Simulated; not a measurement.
# Resistivity of TaC from phonon scattering

TaC, cubic, space group Fm3̄m (No. 225); a = 4.476 Å. Computed with PBE: phonons by linear response on 4 × 4 × 4 wavevectors and couplings interpolated to a 20 × 20 × 20 mesh, at the computed lattice constants.

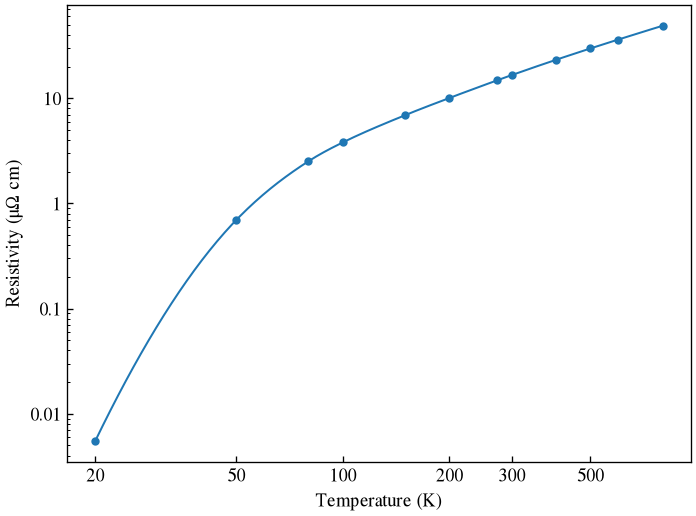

At 300 K scattering by phonons gives 16.6 μΩ cm. Above room temperature the resistivity rises as T to the power 1.10, almost in proportion to T. Between 20 and 50 K the resistivity rises as T to the power 5.3: fewer phonons are excited, and those that are scatter electrons through small angles. Between the two finest meshes of electron states the value at 300 K still changes by 2 %. Impurities, defects and surfaces, which add to the resistivity of a real sample, are left out.

Spin–orbit coupling is left out; with Ta in the crystal it can change these values noticeably.

Cost of the run (DFPT phonons and electron-phonon coupling, PBE, TaC, 2 atoms, k-mesh 12×12×12, cutoff 420 eV, q-mesh 4×4×4, dense mesh 20×20×20): 7.3 min of wall time on 4 threads of Intel Xeon Platinum 8259CL at 2.50GHz (Skylake/Cascade Lake), shared host.
